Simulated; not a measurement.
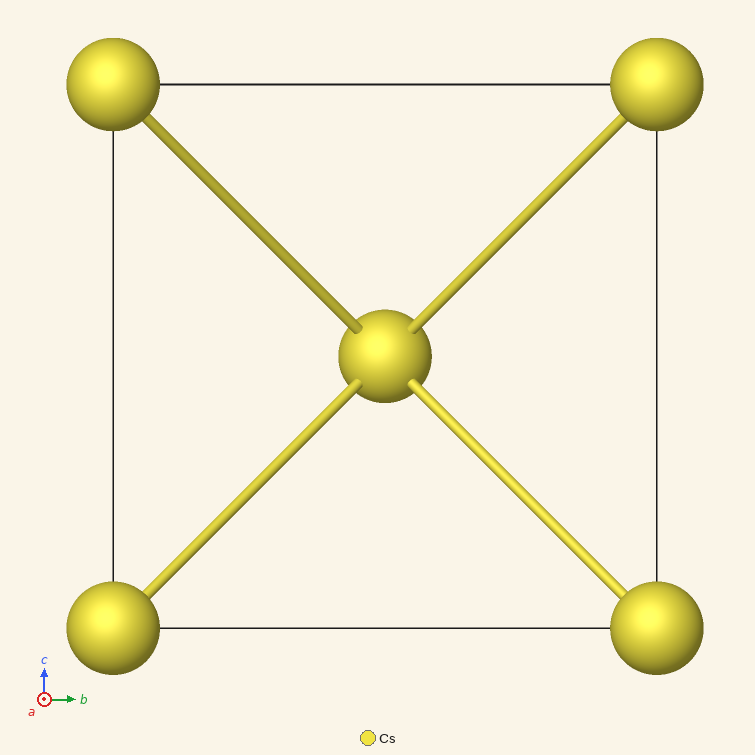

We look at a ball-and-stick model of the crystal along the a axis. Thin lines show the conventional unit cell, with boundary atoms drawn in all their periodic places.

Size of the cell: a = 6.40 Å, b = 6.40 Å, c = 6.40 Å, α = 90.00°, β = 90.00°, γ = 90.00°.

The composition is Cs.

### What lattice type does the structure have?

Body-centred cubic.

### Describe the environment of the Cs atoms.

Each Cs has eight Cs in a cubic arrangement at about 5.5 Å.

### Describe the connectivity.

The bonds build a three-dimensional framework.

Origin of the cell: a measured structure from the Crystallography Open Database. Earlier steps of the study may have refined or changed the cell and positions. It was the input of a calculation with the program.
